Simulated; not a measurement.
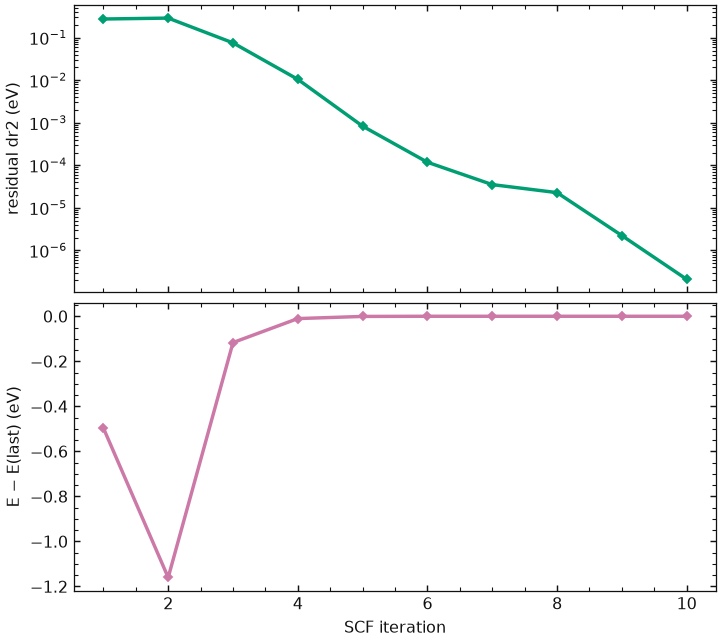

The plot shows the SCF iterations of a calculation: density residual dr2, Harris–Foulkes energy less its last value.

Program: an electronic-structure code.

```
crystal:
  lattice:
    - [4.3100002207, 0.0215500011, 0.0215500011]
    - [-2.136337262, 3.7217946808, 0.0078878479]
    - [0.03545, 0.03545, 7.09]
  atoms:
    - { symbol: Cu, position: [0.3333333333, 0.6666666667, 0.0] }
    - { symbol: Cu, position: [0.6666666667, 0.3333333333, 0.5] }
    - { symbol: I, position: [0.3333333333, 0.6666666667, 0.385] }
    - { symbol: I, position: [0.6666666667, 0.3333333333, 0.885] }
kpoints:
  mp_grid: { grid: [10, 10, 5] }
  band_path:
    path:
      - [0.0, 0.0, 0.0]
      - [0.0, -0.5, 0.0]
      - [0.0, 0.0, 0.5]
      - [0.0, 0.0, 0.0]
      - [-0.5, 0.0, 0.0]
      - [-0.5, 0.5, -0.5]
      - [0.0, 0.0, 0.0]
      - [-0.5, 0.0, -0.5]
      - [-0.5, 0.5, 0.0]
    npoints: 5
scf:
  occupations: { method: fermi_dirac, width: 0.05 }
hamiltonian:
  xc: lda
  pseudopotentials: { kind: all_electron, lapw: { basis_error: 0.0005 } }
output:
  forces: true
  stress: true
  eigenvalues: true
```

Command:
```bash
dft run input.yaml --threads 1 --pin off --max-ram 4096MiB --backend cpu --events-out ev --progress --plain --runs-dir out
```

> Was self-consistency reached?

It was still iterating, at step 10, when the time limit ended it. The residual is still falling at the last step (down to 2.1 × 10⁻⁷).

Timing: the run behind this (4 atoms in its input) was stopped at its time limit after 21 min of wall time on one thread of Arm Neoverse V1, with a peak memory of 2.6 GiB. The host was shared, so the time is rough. The program was a development build.
